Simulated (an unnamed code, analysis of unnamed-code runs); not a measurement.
# In_Si in SiC (F-43m), charge +1

One charge state (+1) of a substitutional impurity in SiC (F-43m), run in a cell of 54 host atoms with 1 Si taken out and 1 In put in.

Main program and level: unnamed code; plane-wave PAW DFT, PBE; relaxation and single points of a defect supercell at fixed charge in a uniform background.

**1. The starting structure**

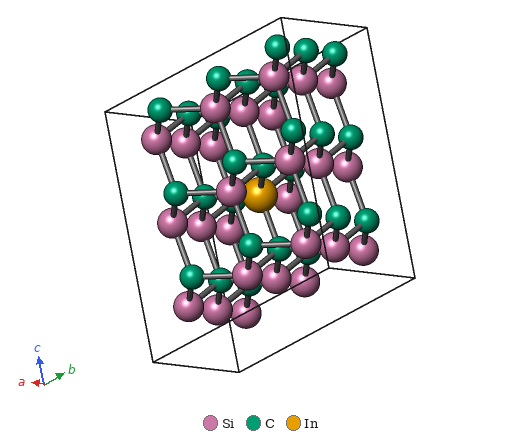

Start, viewed slightly off an axis; silicon pink, carbon teal, indium orange.

The cell holds 54 atoms: 26 Si, 27 C and 1 In. Cell: a = 9.290 Å, b = 9.290 Å, c = 9.290 Å, α = 60.0°, β = 60.0°, γ = 60.0°. It derives from SiC (space group F-43m). Nearest the centre at fractional (0.333, 0.667, 0.667): In35 at 0.00 Å, C18 at 1.90 Å, C36 at 1.90 Å, C30 at 1.90 Å, C34 at 1.90 Å, Si25 at 3.10 Å, Si17 at 3.10 Å, Si13 at 3.10 Å. The cell carries charge +1.

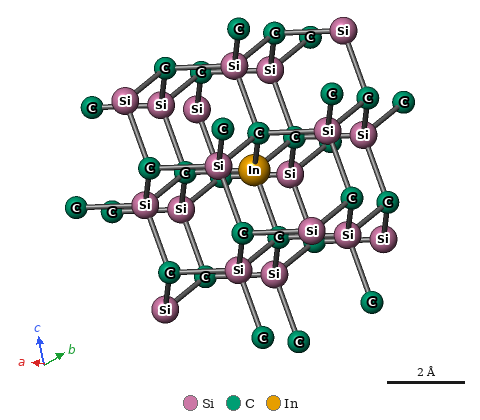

The atoms within 5 Å of the centre.

As a file:

```xyz
54
Lattice="0.0000 6.5691 6.5691 6.5691 0.0000 6.5691 6.5691 6.5691 0.0000" Properties=species:S:1:pos:R:3 pbc="T T T"
Si    0.0000    0.0000    0.0000
C     1.0948    1.0948    1.0948
Si    2.1897    2.1897    0.0000
C     3.2845    3.2845    1.0948
Si    4.3794    4.3794    0.0000
C     5.4742    5.4742    1.0948
Si    2.1897    0.0000    2.1897
C     3.2845    1.0948    3.2845
Si    4.3794    2.1897    2.1897
C     5.4742    3.2845    3.2845
Si    6.5691    4.3794    2.1897
C     7.6639    5.4742    3.2845
Si    4.3794    0.0000    4.3794
C     5.4742    1.0948    5.4742
Si    6.5691    2.1897    4.3794
C     7.6639    3.2845    5.4742
Si    8.7588    4.3794    4.3794
C     9.8536    5.4742    5.4742
Si    0.0000    2.1897    2.1897
C     1.0948    3.2845    3.2845
Si    2.1897    4.3794    2.1897
C     3.2845    5.4742    3.2845
Si    4.3794    6.5691    2.1897
C     5.4742    7.6639    3.2845
Si    2.1897    2.1897    4.3794
C     3.2845    3.2845    5.4742
Si    4.3794    4.3794    4.3794
C     5.4742    5.4742    5.4742
Si    6.5691    6.5691    4.3794
C     7.6639    7.6639    5.4742
Si    4.3794    2.1897    6.5691
C     5.4742    3.2845    7.6639
Si    6.5691    4.3794    6.5691
C     7.6639    5.4742    7.6639
In    8.7588    6.5691    6.5691
C     9.8536    7.6639    7.6639
Si    0.0000    4.3794    4.3794
C     1.0948    5.4742    5.4742
Si    2.1897    6.5691    4.3794
C     3.2845    7.6639    5.4742
Si    4.3794    8.7588    4.3794
C     5.4742    9.8536    5.4742
Si    2.1897    4.3794    6.5691
C     3.2845    5.4742    7.6639
Si    4.3794    6.5691    6.5691
C     5.4742    7.6639    7.6639
Si    6.5691    8.7588    6.5691
C     7.6639    9.8536    7.6639
Si    4.3794    4.3794    8.7588
C     5.4742    5.4742    9.8536
Si    6.5691    6.5691    8.7588
C     7.6639    7.6639    9.8536
Si    8.7588    8.7588    8.7588
C     9.8536    9.8536    9.8536
```

The host's dielectric constants go in as inputs: 7.06 for the electrons alone, 10.43 with the ions, computed on the host (DFPT, PBEsol, on the r2SCAN cell), and a cell off the functional's own equilibrium shifts the ionic part.

The cell's shortest repeat is 9.3 Å.

**2. Relaxation, PBE**

Random displacements of about 0.05 Å break the site symmetry at the start, so that the relaxation can reach a distorted minimum if there is one. Forces are taken at the zone centre alone. The cell holds 1 electron fewer than the neutral one, with a uniform background that keeps it neutral on the whole.

The input, qp1.relax_smeared/input.yaml:

```yaml
crystal:
  lattice:
    - [0.0, 2.18969493, 2.18969493]
    - [2.18969493, 0.0, 2.18969493]
    - [2.18969493, 2.18969493, 0.0]
  atoms:
    - { symbol: Si, position: [0.0, 0.0, 0.0] }
    - { symbol: C, position: [0.25, 0.25, 0.25] }
  supercell: [3, 3, 3]
  defects: [{ substitution: { at: 34, symbol: In } }]
total_charge: 1
basis:
  ecutwfc: 420
  xc_grid: 2
hamiltonian:
  xc: pbe
  pseudopotentials: { kind: paw, paw: { folder: soft_1 } }
kpoints:
  mp_grid: { grid: [1, 1, 1] }
scf:
  occupations: { method: fermi_dirac, width: 0.01 }
  max_iter: 60
output:
  forces: true
  charged_corrections: { epsilon: 7.06, static_epsilon: 10.43 }
relax:
  f_tol: 0.01
  max_steps: 80
  random_displacement: { amplitude: 0.05, seed: 9667 }
checkpoint:
  write: "../qp1.relax_smeared.run"
  compress: false
  write_wavefunctions: true
  write_every: 100000
```

On the command line:

```
$ dft run input.yaml --threads 4 --pin off --max-ram 7536MiB --backend cpu --events-out ev --progress --plain --runs-dir out
```

Numbers of over 12 decimals in the logs are rounded to 6 here.

Log:

```text
[... repeated set-up lines and file paths are left out, and long positions are rounded to six places ...]
Engine: dft, aarch64-unknown-linux-gnu
Pseudopotentials: kind: paw
Pseudopotential: Si, paw, valence charge 4, recommended cutoff 420 eV (normal), soft_1/Si.paw
Pseudopotential: C, paw, valence charge 4, recommended cutoff 420 eV (normal), soft_1/C.paw
Pseudopotential: In, paw, valence charge 13, recommended cutoff 420 eV (normal), soft_1/In.paw
Functional definition: PBE
  parameter kappa = 0.804
  parameter beta = 0.066725
  exchange = pbe_x(kappa = kappa, mu = beta*pi^2/3)
  correlation = pbe_c(beta = beta)
Crystal: 54 atoms, lattice volume = 566.950 Å³
Basis set: ecut = 420 eV, 11017 PW (Γ), exchange–correlation on 128×128×128 points (8 copies of the dense FFT grid, shifted against one another)
Bands: 166, of which v1, the nominal top of the filled ones, is band 112 counted from 1 (111 counted from 0)
Symmetry: 1 space group operations
k-points: 1
Non-local potential: Si, projectors of the file, l = 0: 2, l = 1: 2, l = 2: 1
Non-local potential: C, projectors of the file, l = 0: 2, l = 1: 2, l = 2: 1
Non-local potential: In, projectors of the file, l = 0: 2, l = 1: 2, l = 2: 2, l = 3: 1
PAW form: soft (Blöchl's): semilocal exchange-correlation on the pseudo side does not see the compensation charge
PAW one-centre angular grid: Si, 110 points (default); XC on 64 Gauss nodes
PAW one-centre angular grid: C, 110 points (default); XC on 64 Gauss nodes
PAW one-centre angular grid: In, 590 points (default); XC on 64 Gauss nodes
Initial density: superposition of atomic densities (chi_scale 0.1, normalization cell, long waves kept (reshape's long-wave potential 0.11 eV rms))
Initial wavefunctions: pseudopotential atomic-orbital guess
Functional: x = pbe(κ = 0.804, μ = 0.219515), c = pbe(β = 0.066725)
SCF iter   1: F=—  HF=-28949.572691 eV  |F-HF|=—  |Δ(HF+E_count)|=         —  Δρ=1.43e-1  dr2=1.48e2  ethr=3.10e-3  ⟨swp⟩=6.0  Hψ=715  notcnv=0  defer=27
preconditioner: auto → Resta (q_TF=auto, 2.337 Å⁻¹)  ε∞=4.4  [insulator: Δε(μ)=0.027 eV  Ē_g=12.743 eV  σ=0.010 eV  W_gap=0.59  n_scr=112 (ndim 8)  ℏωp=23.3 eV  f_vac=0.000  D(μ)=71.56/eV (n_scr^D=1036)  ε∞_Penn≈4.4]
SCF iter   2: F=—  HF=-28908.512534 eV  |F-HF|=—  |Δ(HF+E_count)|=    4.11e1  Δρ=5.44e-2  dr2=1.92e1  ethr=3.10e-3  ⟨swp⟩=4.0  Hψ=428  notcnv=0  defer=47
SCF iter   3: F=—  HF=-28903.647181 eV  |F-HF|=—  |Δ(HF+E_count)|=    4.87e0  Δρ=1.71e-2  dr2=1.20e0  ethr=3.10e-3  ⟨swp⟩=3.0  Hψ=244  notcnv=0  defer=47
SCF iter   4: F=—  HF=-28903.687142 eV  |F-HF|=—  |Δ(HF+E_count)|=   4.00e-2  Δρ=1.03e-2  dr2=6.44e-1  ethr=5.36e-4  ⟨swp⟩=2.0  Hψ=197  notcnv=0  defer=47
SCF iter   5: F=—  HF=-28903.640418 eV  |F-HF|=—  |Δ(HF+E_count)|=   4.67e-2  Δρ=2.44e-3  dr2=2.65e-2  ethr=2.88e-4  ⟨swp⟩=1.0  Hψ=119  notcnv=0  defer=47
SCF iter   6: F=—  HF=-28903.645804 eV  |F-HF|=—  |Δ(HF+E_count)|=   5.39e-3  Δρ=1.55e-3  dr2=1.51e-2  ethr=1.18e-5  ⟨swp⟩=2.0  Hψ=237  notcnv=0  defer=47
SCF iter   7: F=—  HF=-28903.647184 eV  |F-HF|=—  |Δ(HF+E_count)|=   1.38e-3  Δρ=6.13e-4  dr2=1.84e-3  ethr=6.75e-6  ⟨swp⟩=2.0  Hψ=125  notcnv=0  defer=47
SCF iter   8: F=—  HF=-28903.647910 eV  |F-HF|=—  |Δ(HF+E_count)|=   7.26e-4  Δρ=2.44e-4  dr2=4.16e-4  ethr=8.22e-7  ⟨swp⟩=2.0  Hψ=232  notcnv=0  defer=47
SCF iter   9: F=—  HF=-28903.647928 eV  |F-HF|=—  |Δ(HF+E_count)|=   1.81e-5  Δρ=7.20e-5  dr2=3.42e-5  ethr=1.86e-7  ⟨swp⟩=1.0  Hψ=119  notcnv=0  defer=47
SCF iter  10: F=—  HF=-28903.647932 eV  |F-HF|=—  |Δ(HF+E_count)|=   3.99e-6  Δρ=2.30e-5  dr2=4.69e-6  ethr=1.53e-8  ⟨swp⟩=2.0  Hψ=232  notcnv=0  defer=47
SCF iter  11: F=-28903.647931 eV  HF=-28903.647932 eV  |F-HF|=5.56e-7  |Δ(HF+E_count)|=   1.73e-8  Δρ=7.21e-6  dr2=6.46e-7  ethr=1.12e-9  ⟨swp⟩=4.0  Hψ=476  notcnv=0
SCF 1 converged in 11 iterations: F = -28903.647931 eV  dr2 = 6.46e-7
  greatest PAW one-centre occupation: 0.981 electrons in one spin orbital (limit 2), on the In atom at site 34 (counted from 0), in its partial waves of l = 2
relax step   1: F+E_penalty+E_count = -28903.64793144 eV  Δ(F+E_penalty+E_count) = +0.000e0 eV  max|allowed force component| = 5.420e0 eV/Å  Δτ_max = 0.0000 Å  (11 SCF iters, dr2 threshold 2.50e-6 eV, accepted)
[... the SCF cycles and remarks between the steps are left out from here to the last step ...]
relax step   2: F+E_penalty+E_count = -28907.22069880 eV  Δ(F+E_penalty+E_count) = -3.573e0 eV  max|allowed force component| = 1.567e0 eV/Å  Δτ_max = 0.1851 Å  (9 SCF iters, dr2 threshold 1.00e-4 eV, accepted)
relax step   3: F+E_penalty+E_count = -28907.83878128 eV  Δ(F+E_penalty+E_count) = -6.181e-1 eV  max|allowed force component| = 2.363e-1 eV/Å  Δτ_max = 0.1081 Å  (11 SCF iters, dr2 threshold 1.00e-4 eV, accepted)
relax step   4: F+E_penalty+E_count = -28907.85259060 eV  Δ(F+E_penalty+E_count) = -1.381e-2 eV  max|allowed force component| = 8.276e-2 eV/Å  Δτ_max = 0.0242 Å  (7 SCF iters, dr2 threshold 3.49e-6 eV, accepted)
relax step   5: F+E_penalty+E_count = -28907.85415209 eV  Δ(F+E_penalty+E_count) = -1.561e-3 eV  max|allowed force component| = 2.042e-2 eV/Å  Δτ_max = 0.0061 Å  (10 SCF iters, dr2 threshold 4.28e-7 eV, accepted)
SCF iter   1: F=—  HF=-28907.854891 eV  |F-HF|=—  |Δ(HF+E_count)|=         —  Δρ=1.90e-3  dr2=3.88e-2  ethr=4.97e-5  ⟨swp⟩=5.0  Hψ=348  notcnv=0  defer=46
SCF iter   2: F=—  HF=-28907.854627 eV  |F-HF|=—  |Δ(HF+E_count)|=   2.63e-4  Δρ=1.70e-3  dr2=2.15e-2  ethr=1.73e-5  ⟨swp⟩=1.0  Hψ=191  notcnv=0  defer=47
SCF iter   3: F=—  HF=-28907.853905 eV  |F-HF|=—  |Δ(HF+E_count)|=   7.22e-4  Δρ=2.20e-4  dr2=5.75e-4  ethr=9.58e-6  ⟨swp⟩=1.0  Hψ=119  notcnv=0  defer=47
SCF iter   4: F=—  HF=-28907.853850 eV  |F-HF|=—  |Δ(HF+E_count)|=   5.55e-5  Δρ=2.04e-4  dr2=4.91e-4  ethr=2.57e-7  ⟨swp⟩=2.0  Hψ=137  notcnv=0  defer=47
SCF iter   5: F=—  HF=-28907.853798 eV  |F-HF|=—  |Δ(HF+E_count)|=   5.19e-5  Δρ=8.98e-5  dr2=1.22e-4  ethr=2.19e-7  ⟨swp⟩=1.0  Hψ=119  notcnv=0  defer=47
SCF iter   6: F=—  HF=-28907.853830 eV  |F-HF|=—  |Δ(HF+E_count)|=   3.19e-5  Δρ=4.35e-5  dr2=2.80e-5  ethr=5.44e-8  ⟨swp⟩=2.0  Hψ=122  notcnv=0  defer=47
SCF iter   7: F=—  HF=-28907.854274 eV  |F-HF|=—  |Δ(HF+E_count)|=   4.45e-4  Δρ=1.90e-5  dr2=4.17e-6  ethr=1.25e-8  ⟨swp⟩=2.0  Hψ=120  notcnv=0  defer=47
SCF iter   8: F=—  HF=-28907.854274 eV  |F-HF|=—  |Δ(HF+E_count)|=   2.75e-7  Δρ=9.70e-6  dr2=9.09e-7  ethr=1.86e-9  ⟨swp⟩=2.0  Hψ=182  notcnv=0  defer=47
SCF iter   9: F=—  HF=-28907.854274 eV  |F-HF|=—  |Δ(HF+E_count)|=   1.29e-8  Δρ=5.81e-6  dr2=3.56e-7  ethr=4.06e-10  ⟨swp⟩=2.0  Hψ=129  notcnv=0  defer=47
SCF iter  10: F=-28907.854274 eV  HF=-28907.854274 eV  |F-HF|=2.70e-8  |Δ(HF+E_count)|=   9.70e-9  Δρ=1.46e-6  dr2=3.09e-8  ethr=4.46e-11  ⟨swp⟩=4.0  Hψ=476  notcnv=0
SCF 6 converged in 10 iterations: F = -28907.854274 eV  dr2 = 3.09e-8
relax step   6: F+E_penalty+E_count = -28907.85427414 eV  Δ(F+E_penalty+E_count) = -1.221e-4 eV  max|allowed force component| = 1.682e-3 eV/Å  Δτ_max = 0.0017 Å  (10 SCF iters, accepted)
NSCF: frozen V_eff on 1 k-points
the band table was solved once a step of the walk had ended and its energy, with any forces and stress, was formed, with the checks that follow a solve (806 applications of the Hamiltonian). They found nothing against the state; [...]
SCF converged after 10 iterations
Free energy (F): -28907.854274 eV
Harris-Foulkes:  -28907.854274 eV  (|F-HF|=2.70e-8)
Internal energy: -28907.816084 eV  (E = F + TS)
E sigma→0 (E₀):  -28907.835179 eV
Entropy (-TS):   -0.038190 eV (-0.707 meV/atom)
Fermi energy:    9.962053 eV
--- Per-component energies (eV) ---
  E_band       = 781.191427
  E_kinetic    = 3797.869367
  E_local      = -3894.297072  (includes V_loc(G=0)·N_el)
  E_nonlocal   = 1509.260908
  E_hartree    = 1430.998040
  E_xc         = -2924.904943
  E_vxc        = -2958.047228  (∫ρ·V_xc dr)
  E_paw        = -20217.118784  (= ΣΔE_a)
  E_vpaw       = -535.592221  (= ΣTr[D̂ρ^β])
  E_aug_tail   = 0.001454  (compensation charges beyond the density's cutoff)
  E_ewald      = -8609.625053
  E_smearing   = -0.038190  (= −TS)
  E_closure    = -0.000000  (closes the sum)
  E_deformation_potential = 18.087657  (in the stress; not in F)
  Σ components = -28907.854274   (vs F -28907.854274, Δ=0.00e0)
--- Forces (eV/Å), atoms counted from 1 ---
  atom   1  Si     0.00002532    -0.00028741     0.00031449
  atom   2  C     -0.00072388     0.00003100    -0.00026563
  [... 15 atoms left out ...]
  atom  18  C     -0.00025355     0.00028124    -0.00000406
  [... 4 atoms left out ...]
  atom  23  Si     0.00019367    -0.00092196     0.00056472
  [... 1 atom left out ...]
  atom  25  Si     0.00001879    -0.00034532     0.00051728
  [... 4 atoms left out ...]
  atom  30  C      0.00020075     0.00011295     0.00047828
  atom  31  Si    -0.00047884     0.00010359    -0.00134736
  [... 2 atoms left out ...]
  atom  34  C     -0.00023260     0.00013684    -0.00001860
  atom  35  In    -0.00020626     0.00004197    -0.00017791
  atom  36  C      0.00011434     0.00046827     0.00015878
  [... 10 atoms left out ...]
  atom  47  Si     0.00016060     0.00048450    -0.00026782
  [... 5 atoms left out ...]
  atom  53  Si    -0.00020896     0.00028983     0.00009154
  [... 1 atom left out ...]
  max |Σ_I F_I| component: 1.54e-5 eV/Å
--- Charged-cell corrections in eV (Makov–Payne, q = +1.000 e, ε = 10.430) ---
  F (periodic)     = -28907.854274  (uncorrected; the corrections below are reported, never added to it)
  E_corr1          = +0.240896  (monopole, q²α_M/2εL)
  F Makov-Payne    = -28907.613379  (F + E_corr1; no measured alignment; for a localised charge, not one spread in a band: unchecked)
  no potential alignment in this run, which stands beside a crystal: run the host's input off dft write-host-input, and read the two finished runs by dft place-levels (neither reads a slab, a wire or a sheet, whose cell leaves a vacuum)
--- Band table (eV) ---
  k-point 0: bands = ["-5.6721", "-4.5696", "-4.5695", "-4.5695", [... 158 left out ...] "17.6622", "17.6868", "17.6868", "18.1979"]
--- Relaxed structure (6 steps of the walk, 6 accepted, 0 SCFs on fresh bases) ---
  F+E_penalty+E_count = -28907.85427414 eV   max|allowed force component| = 1.682e-3 eV/Å
  atoms:
    - { symbol: Si, position: [-7.221374623143736e-5, -0.000438, 0.000807] }
    - { symbol: C, position: [0.083258, 0.082836, 0.084077] }
    [... 15 atoms left out ...]
    - { symbol: C, position: [0.050781, 0.760321, 0.761566] }
    [... 4 atoms left out ...]
    - { symbol: Si, position: [0.333023, 0.002917, 0.667051] }
    [... 1 atom left out ...]
    - { symbol: Si, position: [0.333014, 0.330011, 0.004182] }
    [... 4 atoms left out ...]
    - { symbol: C, position: [0.427506, 0.383614, 0.761563] }
    - { symbol: Si, position: [0.333021, 0.665807, 0.004169] }
    [... 2 atoms left out ...]
    - { symbol: C, position: [0.427497, 0.760304, 0.384888] }
    - { symbol: In, position: [0.333340, 0.666133, 0.667385] }
    - { symbol: C, position: [0.427502, 0.760300, 0.761551] }
    [... 10 atoms left out ...]
    - { symbol: Si, position: [0.670141, 0.330030, 0.667034] }
    [... 5 atoms left out ...]
    - { symbol: Si, position: [0.670136, 0.665799, 0.667038] }
    [... 1 atom left out ...]
```

The job ended after 17 s (4 threads of Arm Neoverse V1, shared host; peak memory 0.69 GiB; 62 s of CPU time).

Relaxation path:

| step | energy less that of the first step (eV) | largest force component (eV/Å) |
| --- | --- | --- |
| 1 | 0.0000 | 5.4203 |
| 2 | -3.5728 | 1.5673 |
| 3 | -4.1908 | 0.2363 |
| 4 | -4.2047 | 0.0828 |
| 5 | -4.2062 | 0.0204 |
| 6 | -4.2063 | 0.0017 |

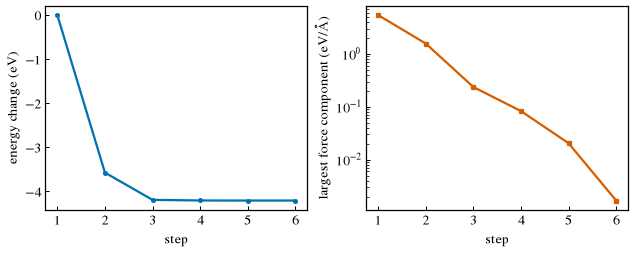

Energy and largest force along the relaxation.

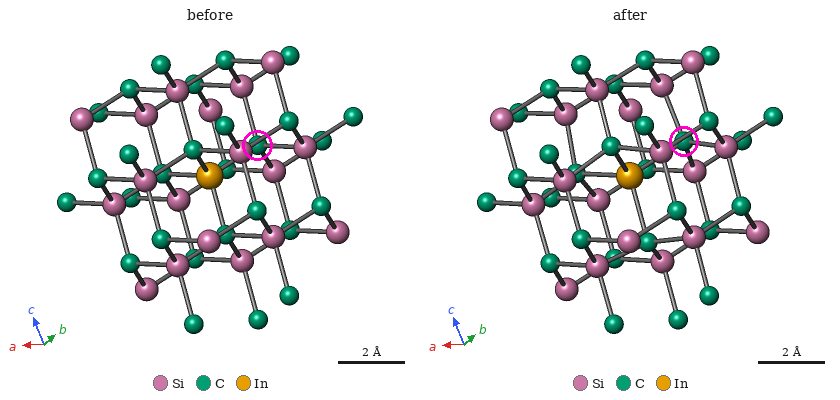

Before and after: the atoms that start within 5 Å of the centre. C18, which moves most, is ringed if it is among them.

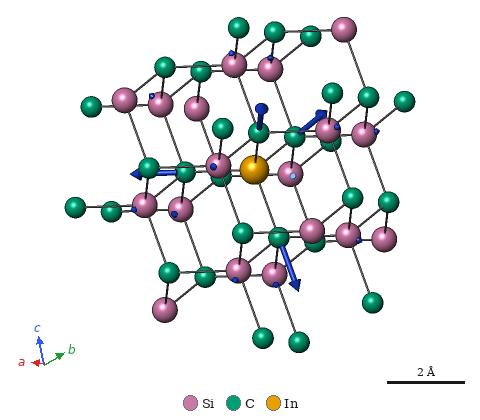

Displacements in the relaxation from the typed sites near the centre, exaggerated, the mean shift taken out; the longest in the cell stands for 0.25 Å.

The atoms that moved most (Å, from the sites as typed, ahead of the random displacement, the mean shift of all atoms taken out):

| atom | dx | dy | dz | length |
| --- | --- | --- | --- | --- |
| C18 | 0.143 | -0.143 | -0.143 | 0.247 |
| C30 | -0.142 | 0.142 | -0.143 | 0.247 |
| C34 | -0.142 | -0.142 | 0.142 | 0.246 |
| C36 | 0.142 | 0.142 | 0.142 | 0.246 |
| Si17 | -0.005 | -0.021 | -0.021 | 0.029 |
| Si13 | 0.021 | 0.004 | -0.021 | 0.029 |
| Si29 | -0.021 | -0.004 | -0.021 | 0.029 |
| Si5 | 0.021 | -0.021 | 0.005 | 0.029 |

The largest force component ends at 0.0017 eV/Å, within the tolerance of 0.01 eV/Å. The energy fell by 4.21 eV, counted from the randomly displaced start.

Neighbours of In35 at the end:

| atom | distance (Å) |
| --- | --- |
| C36 | 2.143 |
| C34 | 2.143 |
| C30 | 2.143 |
| C18 | 2.143 |
| Si47 | 3.126 |
| Si33 | 3.126 |
| Si53 | 3.126 |
| Si21 | 3.126 |
| Si23 | 3.126 |
| Si25 | 3.126 |
| Si5 | 3.126 |
| Si51 | 3.126 |
| Si13 | 3.126 |
| Si31 | 3.126 |
| Si17 | 3.126 |
| Si29 | 3.126 |

[end of part 1 of 2]

[Logs are printed without paths, hosts, clocks, repeated set-up lines and the standing remarks that a program may print on its own settings, such as how far it seeks lower states.]

[Hosts, paths, dates, database ids (printed as entryN), source tags and the programs' standing remarks are cut or masked in the printed files.]

[A defect's name tells the site on which it was built; relaxed atoms can leave that site.]

[For some hosts the program warned that the k-mesh of the response run may be too coarse for force constants and the static dielectric constant; such warnings are not shown here.]
